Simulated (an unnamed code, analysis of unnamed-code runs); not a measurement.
# V_Cl in SrCl2 (Fm-3m), charge +1

How does the lattice of SrCl2 (Fm-3m) respond to V_Cl at charge +1, and which states lie at the filling edge? The model is a cell of 48 host atoms with 1 Cl taken out.

Main program and level: unnamed code; plane-wave PAW DFT, PBE; relaxation and single points of a defect supercell at fixed charge in a uniform background.

## (1) The structure

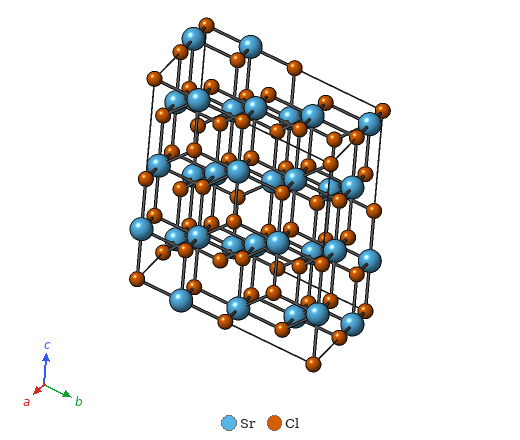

The starting structure, seen slightly off an axis (strontium blue, chlorine orange). Some periodic images of atoms are drawn too.

The cell holds 47 atoms: 16 Sr and 31 Cl. Cell: a = 12.192 Å, b = 12.192 Å, c = 12.192 Å, α = 109.5°, β = 109.5°, γ = 109.5°. It derives from SrCl2 (space group Fm-3m). Nearest the centre at fractional (0.500, 0.500, 0.250): Sr10 at 3.05 Å, Sr7 at 3.05 Å, Sr16 at 3.05 Å, Sr11 at 3.05 Å, Cl37 at 3.52 Å, Cl41 at 3.52 Å, Cl38 at 3.52 Å, Cl43 at 3.52 Å. The cell carries charge +1.

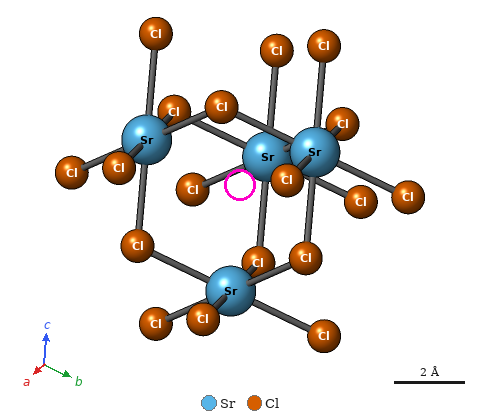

The atoms within 5 Å of the centre. A ring marks the centre wherever it is empty.

The host's dielectric constants go in as inputs: 2.88 for the electrons alone, 8.52 with the ions, computed on the host (DFPT, PBE).

The cell's shortest repeat is 12.2 Å.

## (2) Relaxing the atoms, PBE

Random displacements of about 0.05 Å break the site symmetry at the start, so that the relaxation can reach a distorted minimum if there is one. Forces are taken at the zone centre alone. The cell holds 1 electron fewer than the neutral one, with a uniform background that keeps it neutral on the whole.

Contents of qp1.relax_smeared/input.yaml:

```yaml
crystal:
  lattice:
    - [-7.03877267, 7.03877267, 7.03877267]
    - [7.03877267, -7.03877267, 7.03877267]
    - [7.03877267, 7.03877267, -7.03877267]
  atoms:
    - { symbol: Sr, position: [0.0, 0.0, 0.0] }
    - { symbol: Sr, position: [0.0, 0.25, 0.75] }
    - { symbol: Sr, position: [0.0, 0.5, 0.5] }
    - { symbol: Sr, position: [0.0, 0.75, 0.25] }
    - { symbol: Sr, position: [0.25, 0.0, 0.75] }
    - { symbol: Sr, position: [0.25, 0.25, 0.5] }
    - { symbol: Sr, position: [0.25, 0.5, 0.25] }
    - { symbol: Sr, position: [0.25, 0.75, 0.0] }
    - { symbol: Sr, position: [0.5, 0.0, 0.5] }
    - { symbol: Sr, position: [0.5, 0.25, 0.25] }
    - { symbol: Sr, position: [0.5, 0.5, 0.0] }
    - { symbol: Sr, position: [0.5, 0.75, 0.75] }
    - { symbol: Sr, position: [0.75, 0.0, 0.25] }
    - { symbol: Sr, position: [0.75, 0.25, 0.0] }
    - { symbol: Sr, position: [0.75, 0.5, 0.75] }
    - { symbol: Sr, position: [0.75, 0.75, 0.5] }
    - { symbol: Cl, position: [0.0, 0.0, 0.25] }
    - { symbol: Cl, position: [0.0, 0.25, 0.0] }
    - { symbol: Cl, position: [0.0, 0.5, 0.75] }
    - { symbol: Cl, position: [0.0, 0.75, 0.5] }
    - { symbol: Cl, position: [0.25, 0.0, 0.0] }
    - { symbol: Cl, position: [0.25, 0.25, 0.75] }
    - { symbol: Cl, position: [0.25, 0.5, 0.5] }
    - { symbol: Cl, position: [0.25, 0.75, 0.25] }
    - { symbol: Cl, position: [0.5, 0.0, 0.75] }
    - { symbol: Cl, position: [0.5, 0.25, 0.5] }
    - { symbol: Cl, position: [0.5, 0.5, 0.25] }
    - { symbol: Cl, position: [0.5, 0.75, 0.0] }
    - { symbol: Cl, position: [0.75, 0.0, 0.5] }
    - { symbol: Cl, position: [0.75, 0.25, 0.25] }
    - { symbol: Cl, position: [0.75, 0.5, 0.0] }
    - { symbol: Cl, position: [0.75, 0.75, 0.75] }
    - { symbol: Cl, position: [0.0, 0.0, 0.75] }
    - { symbol: Cl, position: [0.0, 0.25, 0.5] }
    - { symbol: Cl, position: [0.0, 0.5, 0.25] }
    - { symbol: Cl, position: [0.0, 0.75, 0.0] }
    - { symbol: Cl, position: [0.25, 0.0, 0.5] }
    - { symbol: Cl, position: [0.25, 0.25, 0.25] }
    - { symbol: Cl, position: [0.25, 0.5, 0.0] }
    - { symbol: Cl, position: [0.25, 0.75, 0.75] }
    - { symbol: Cl, position: [0.5, 0.0, 0.25] }
    - { symbol: Cl, position: [0.5, 0.25, 0.0] }
    - { symbol: Cl, position: [0.5, 0.5, 0.75] }
    - { symbol: Cl, position: [0.5, 0.75, 0.5] }
    - { symbol: Cl, position: [0.75, 0.0, 0.0] }
    - { symbol: Cl, position: [0.75, 0.25, 0.75] }
    - { symbol: Cl, position: [0.75, 0.5, 0.5] }
    - { symbol: Cl, position: [0.75, 0.75, 0.25] }
  supercell: [1, 1, 1]
  defects: [{ vacancy: 26 }]
total_charge: 1
basis:
  ecutwfc: 420
  xc_grid: 2
hamiltonian:
  xc: pbe
kpoints:
  mp_grid: { grid: [1, 1, 1] }
scf:
  occupations: { method: fermi_dirac, width: 0.01 }
  max_iter: 60
output:
  forces: true
  charged_corrections: { epsilon: 2.88, static_epsilon: 8.52 }
relax:
  f_tol: 0.01
  max_steps: 80
  random_displacement: { amplitude: 0.05, seed: 7 }
checkpoint:
  write: "../qp1.relax_smeared.run"
  compress: false
  write_wavefunctions: true
  write_every: 100000
```

Run with:

```
dft run input.yaml --threads 4 --pin off --max-ram 7536MiB --backend cpu --events-out ev --progress --plain --runs-dir out
```

Numbers of over 12 decimals in the logs are rounded to 6 here.

The log of the run:

```text
[... repeated set-up lines and file paths are left out, and long positions are rounded to six places ...]
Engine: dft, x86_64-unknown-linux-gnu
Pseudopotentials: kind: paw
Pseudopotential: Sr, paw, valence charge 10, recommended cutoff 420 eV (normal), Sr.paw
Pseudopotential: Cl, paw, valence charge 7, recommended cutoff 420 eV (normal), Cl.paw
Functional definition: PBE
  parameter kappa = 0.804
  parameter beta = 0.066725
  exchange = pbe_x(kappa = kappa, mu = beta*pi^2/3)
  correlation = pbe_c(beta = beta)
Crystal: 47 atoms, lattice volume = 1394.925 Å³
Basis set: ecut = 420 eV, 27211 PW (Γ), exchange–correlation on 180×180×180 points (8 copies of the dense FFT grid, shifted against one another)
Bands: 235, of which v1, the nominal top of the filled ones, is band 188 counted from 1 (187 counted from 0)
Symmetry: 1 space group operations
k-points: 1
Non-local potential: Sr, projectors of the file, l = 0: 3, l = 1: 2, l = 2: 2
Non-local potential: Cl, projectors of the file, l = 0: 2, l = 1: 2, l = 2: 2
PAW form: soft (Blöchl's): semilocal exchange-correlation on the pseudo side does not see the compensation charge
PAW one-centre angular grid: Sr, 110 points (default); XC on 64 Gauss nodes
PAW one-centre angular grid: Cl, 110 points (default); XC on 64 Gauss nodes
Initial density: superposition of atomic densities (neutral atoms scaled as one to the charged cell's electrons: chi_scale 0, normalization atom), corrected by the library's trained network
Initial wavefunctions: pseudopotential atomic-orbital guess
Functional: x = pbe(κ = 0.804, μ = 0.219515), c = pbe(β = 0.066725)
SCF iter   1: F=—  HF=-90293.930358 eV  |F-HF|=—  |Δ(HF+E_count)|=         —  Δρ=2.53e-3  dr2=3.73e-1  ethr=1.77e-3  ⟨swp⟩=14.0  Hψ=1493  notcnv=0  defer=2
preconditioner: auto → Resta (q_TF=auto, 2.193 Å⁻¹)  ε∞=2.8  [insulator: Δε(μ)=3.703 eV  Ē_g=13.674 eV  σ=0.010 eV  W_gap=1.00  n_scr=248 (ndim 8)  ℏωp=18.4 eV  f_vac=0.093  D(μ)=0.00/eV (n_scr^D=0)  ε∞_Penn≈2.8]
SCF iter   2: F=—  HF=-90293.864446 eV  |F-HF|=—  |Δ(HF+E_count)|=   6.59e-2  Δρ=1.27e-3  dr2=1.18e-1  ethr=9.93e-5  ⟨swp⟩=3.0  Hψ=349  notcnv=0  defer=42
SCF iter   3: F=—  HF=-90293.853662 eV  |F-HF|=—  |Δ(HF+E_count)|=   1.08e-2  Δρ=5.16e-4  dr2=1.28e-2  ethr=3.15e-5  ⟨swp⟩=4.0  Hψ=377  notcnv=0  defer=42
SCF iter   4: F=—  HF=-90293.861458 eV  |F-HF|=—  |Δ(HF+E_count)|=   7.80e-3  Δρ=1.54e-4  dr2=6.96e-4  ethr=3.40e-6  ⟨swp⟩=4.0  Hψ=376  notcnv=0  defer=42
SCF iter   5: F=—  HF=-90293.864897 eV  |F-HF|=—  |Δ(HF+E_count)|=   3.44e-3  Δρ=4.52e-5  dr2=4.15e-5  ethr=1.85e-7  ⟨swp⟩=4.0  Hψ=418  notcnv=0  defer=42
SCF iter   6: F=—  HF=-90293.865082 eV  |F-HF|=—  |Δ(HF+E_count)|=   1.85e-4  Δρ=1.24e-5  dr2=3.40e-6  ethr=1.10e-8  ⟨swp⟩=3.0  Hψ=465  notcnv=0  defer=42
SCF iter   7: F=-90293.865092 eV  HF=-90293.865091 eV  |F-HF|=1.11e-6  |Δ(HF+E_count)|=   9.04e-6  Δρ=3.87e-6  dr2=2.78e-7  ethr=6.65e-10  ⟨swp⟩=5.0  Hψ=793  notcnv=0
SCF 1 converged in 7 iterations: F = -90293.865092 eV  dr2 = 2.78e-7
  greatest PAW one-centre occupation: 0.986 electrons in one spin orbital (limit 2), on the Sr atom at site 14 (counted from 0), in its partial waves of l = 0
relax step   1: F+E_penalty+E_count = -90293.86509212 eV  Δ(F+E_penalty+E_count) = +0.000e0 eV  max|allowed force component| = 7.714e-1 eV/Å  Δτ_max = 0.0000 Å  (7 SCF iters, dr2 threshold 2.50e-6 eV, accepted)
[... the SCF cycles and remarks between the steps are left out from here to the last step ...]
relax step   2: F+E_penalty+E_count = -90294.77994664 eV  Δ(F+E_penalty+E_count) = -9.149e-1 eV  max|allowed force component| = 3.381e-1 eV/Å  Δτ_max = 0.1949 Å  (6 SCF iters, dr2 threshold 3.72e-5 eV, accepted)
relax step   3: F+E_penalty+E_count = -90295.09273120 eV  Δ(F+E_penalty+E_count) = -3.128e-1 eV  max|allowed force component| = 5.278e-2 eV/Å  Δτ_max = 0.1841 Å  (6 SCF iters, dr2 threshold 7.14e-6 eV, accepted)
relax step   4: F+E_penalty+E_count = -90295.10047391 eV  Δ(F+E_penalty+E_count) = -7.743e-3 eV  max|allowed force component| = 1.813e-2 eV/Å  Δτ_max = 0.0458 Å  (6 SCF iters, dr2 threshold 1.74e-7 eV, accepted)
SCF iter   1: F=—  HF=-90295.100041 eV  |F-HF|=—  |Δ(HF+E_count)|=         —  Δρ=3.14e-4  dr2=2.66e-3  ethr=3.64e-6  ⟨swp⟩=7.0  Hψ=737  notcnv=0  defer=43
SCF iter   2: F=—  HF=-90295.099368 eV  |F-HF|=—  |Δ(HF+E_count)|=   6.73e-4  Δρ=1.38e-4  dr2=3.69e-4  ethr=7.07e-7  ⟨swp⟩=2.0  Hψ=425  notcnv=0  defer=43
SCF iter   3: F=—  HF=-90295.099245 eV  |F-HF|=—  |Δ(HF+E_count)|=   1.23e-4  Δρ=3.60e-5  dr2=1.51e-5  ethr=9.81e-8  ⟨swp⟩=2.0  Hψ=347  notcnv=0  defer=43
SCF iter   4: F=—  HF=-90295.101220 eV  |F-HF|=—  |Δ(HF+E_count)|=   1.97e-3  Δρ=5.41e-6  dr2=5.68e-7  ethr=4.01e-9  ⟨swp⟩=2.0  Hψ=356  notcnv=0  defer=43
SCF iter   5: F=-90295.101220 eV  HF=-90295.101220 eV  |F-HF|=1.14e-7  |Δ(HF+E_count)|=   5.28e-7  Δρ=1.77e-6  dr2=6.16e-8  ethr=2.66e-11  ⟨swp⟩=5.0  Hψ=848  notcnv=0
SCF 5 converged in 5 iterations: F = -90295.101220 eV  dr2 = 6.16e-8
relax step   5: F+E_penalty+E_count = -90295.10122022 eV  Δ(F+E_penalty+E_count) = -7.463e-4 eV  max|allowed force component| = 1.482e-3 eV/Å  Δτ_max = 0.0100 Å  (5 SCF iters, accepted)
NSCF: frozen V_eff on 1 k-points
the band table was solved once a step of the walk had ended and its energy, with any forces and stress, was formed, with the checks that follow a solve (1177 applications of the Hamiltonian). They found nothing against the state; [...]
SCF converged after 5 iterations
Free energy (F): -90295.101220 eV
Harris-Foulkes:  -90295.101220 eV  (|F-HF|=1.14e-7)
Internal energy: -90295.101220 eV  (E = F + TS)
E sigma→0 (E₀):  -90295.101220 eV
Fermi energy:    5.206899 eV
--- Per-component energies (eV) ---
  E_band       = -2481.997196
  E_kinetic    = 8910.565293
  E_local      = -19395.514861  (includes V_loc(G=0)·N_el)
  E_nonlocal   = 4109.196166
  E_hartree    = 5418.005106
  E_xc         = -6103.522527
  E_vxc        = -6386.923150  (∫ρ·V_xc dr)
  E_paw        = -63553.776421  (= ΣΔE_a)
  E_vpaw       = -555.336063  (= ΣTr[D̂ρ^β])
  E_aug_tail   = 0.002773  (compensation charges beyond the density's cutoff)
  E_ewald      = -19680.056750
  E_smearing   = -0.000000  (= −TS)
  E_closure    = 0.000000  (closes the sum)
  E_deformation_potential = 11.064769  (in the stress; not in F)
  Σ components = -90295.101220   (vs F -90295.101220, Δ=0.00e0)
--- Forces (eV/Å), atoms counted from 1 ---
  atom   1  Sr     0.00053607     0.00058513     0.00001515
  atom   2  Sr     0.00062273     0.00005429     0.00068728
  [... 4 atoms left out ...]
  atom   7  Sr     0.00127563    -0.00127323    -0.00123583
  [... 2 atoms left out ...]
  atom  10  Sr    -0.00130817     0.00128452    -0.00124897
  atom  11  Sr    -0.00137930    -0.00135985     0.00148184
  [... 4 atoms left out ...]
  atom  16  Sr     0.00134109     0.00132180     0.00142426
  [... 20 atoms left out ...]
  atom  37  Cl     0.00007374    -0.00003293    -0.00064479
  atom  38  Cl    -0.00013355    -0.00037863    -0.00013562
  [... 2 atoms left out ...]
  atom  41  Cl    -0.00027774    -0.00025882    -0.00020830
  [... 1 atom left out ...]
  atom  43  Cl     0.00036721    -0.00004591     0.00000381
  [... 2 atoms left out ...]
  atom  46  Cl     0.00011956     0.00073437    -0.00009148
  atom  47  Cl    -0.00008488    -0.00005197     0.00018375
  max |Σ_I F_I| component: 4.61e-6 eV/Å
--- Charged-cell corrections in eV (Makov–Payne, q = +1.000 e, ε = 8.520) ---
  F (periodic)     = -90295.101220  (uncorrected; the corrections below are reported, never added to it)
  E_corr1          = +0.218457  (monopole, q²α_M/2εL)
  F Makov-Payne    = -90294.882764  (F + E_corr1; no measured alignment; for a localised charge, not one spread in a band: unchecked)
  no potential alignment in this run, which stands beside a crystal: run the host's input off dft write-host-input, and read the two finished runs by dft place-levels (neither reads a slab, a wire or a sheet, whose cell leaves a vacuum)
--- Band table (eV) ---
  k-point 0: bands = ["-30.2022", "-30.2004", "-30.2003", "-30.2003", [... 227 left out ...] "10.0159", "10.0159", "10.0237", "10.0237"]
--- Relaxed structure (5 steps of the walk, 5 accepted, 0 SCFs on fresh bases) ---
  F+E_penalty+E_count = -90295.10122022 eV   max|allowed force component| = 1.482e-3 eV/Å
  atoms:
    - { symbol: Sr, position: [0.003303, 0.004088, 0.004352] }
    - { symbol: Sr, position: [0.003289, 0.254628, 0.753807] }
    [... 4 atoms left out ...]
    - { symbol: Sr, position: [0.227015, 0.499973, 0.249696] }
    [... 2 atoms left out ...]
    - { symbol: Sr, position: [0.499194, 0.227796, 0.249687] }
    - { symbol: Sr, position: [0.499196, 0.499974, -0.022455] }
    [... 4 atoms left out ...]
    - { symbol: Sr, position: [0.771347, 0.772131, 0.521854] }
    [... 20 atoms left out ...]
    - { symbol: Cl, position: [0.270099, 0.270874, 0.249695] }
    - { symbol: Cl, position: [0.270077, 0.500000, 0.020589] }
    [... 2 atoms left out ...]
    - { symbol: Cl, position: [0.499243, 0.270863, 0.020592] }
    [... 1 atom left out ...]
    - { symbol: Cl, position: [0.499188, 0.729082, 0.478812] }
    [... 2 atoms left out ...]
    - { symbol: Cl, position: [0.728285, 0.499968, 0.478767] }
    - { symbol: Cl, position: [0.728334, 0.729114, 0.249709] }
```

Elapsed: 16 s, on 4 threads of Intel Xeon 6975P-C (Granite Rapids), shared host; peak memory 1.6 GiB.

Relaxation path:

```
step  energy less that of the first step (eV)  largest force component (eV/Å)
   1                                   0.0000                          0.7714
   2                                  -0.9149                          0.3381
   3                                  -1.2276                          0.0528
   4                                  -1.2354                          0.0181
   5                                  -1.2361                          0.0015
```

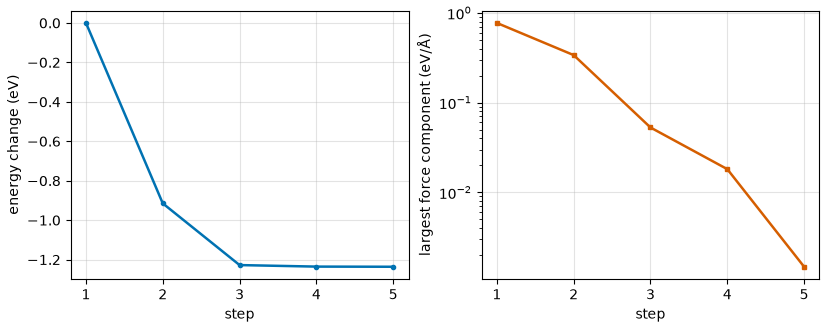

Energy and largest force along the relaxation.

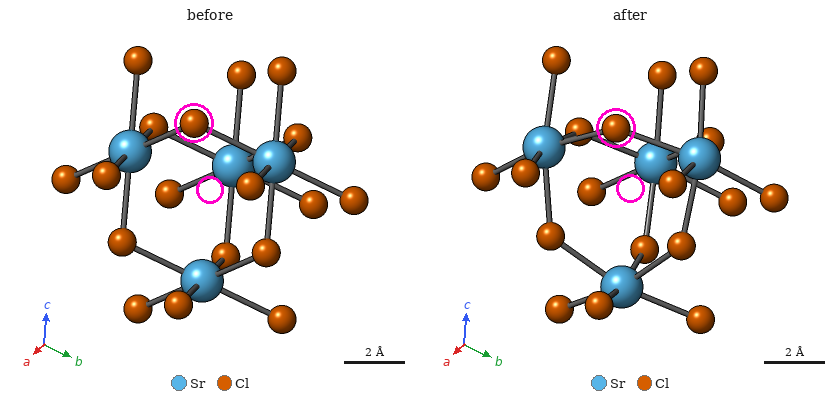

Before and after: the atoms that start within 5 Å of the centre. Cl46, which moves most, is ringed if it is among them. A ring with no atom in it marks the empty centre.

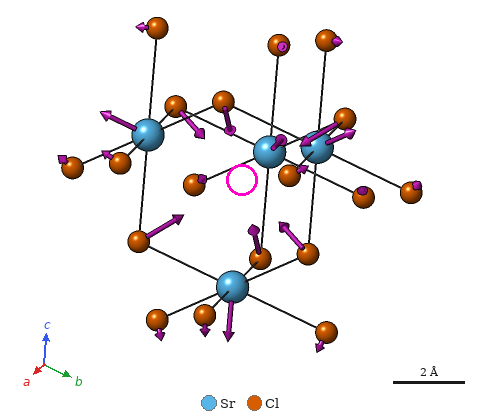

Displacements in the relaxation from the typed sites near the centre, exaggerated, the mean shift taken out; the longest in the cell stands for 0.29 Å. A ring marks the centre wherever it is empty.

The atoms that moved most (Å, from the sites as typed, ahead of the random displacement, the mean shift of all atoms taken out):

```
atom      dx      dy      dz  length
Cl46   0.000  -0.294   0.000   0.294
Cl37   0.000   0.000   0.294   0.294
Cl43  -0.294   0.000   0.000   0.294
Cl38   0.000   0.294   0.000   0.294
Cl41   0.294   0.000   0.000   0.294
Cl47   0.000   0.000  -0.294   0.294
 Sr7   0.156  -0.156  -0.156   0.270
Sr10  -0.156   0.156  -0.156   0.270
```

The largest force component ends at 0.0015 eV/Å, within the tolerance of 0.01 eV/Å. The energy fell by 1.24 eV, counted from the randomly displaced start.

Neighbours of the ideal centre at the end:

```
atom  distance (Å)
Cl46         3.217
Cl47         3.222
Cl41         3.222
Cl43         3.229
Cl37         3.229
Cl38         3.233
Sr16         3.313
Sr10         3.314
Sr11         3.318
 Sr7         3.327
```

[end of part 1 of 2]

[Logs are printed without paths, hosts, clocks, repeated set-up lines and the standing remarks that a program may print on its own settings, such as how far it seeks lower states.]

[Hosts, paths, dates, database ids (printed as entryN), source tags and the programs' standing remarks are cut or masked in the printed files.]

[A defect's name tells the site on which it was built; relaxed atoms can leave that site.]

[For some hosts the program warned that the k-mesh of the response run may be too coarse for force constants and the static dielectric constant; such warnings are not shown here.]
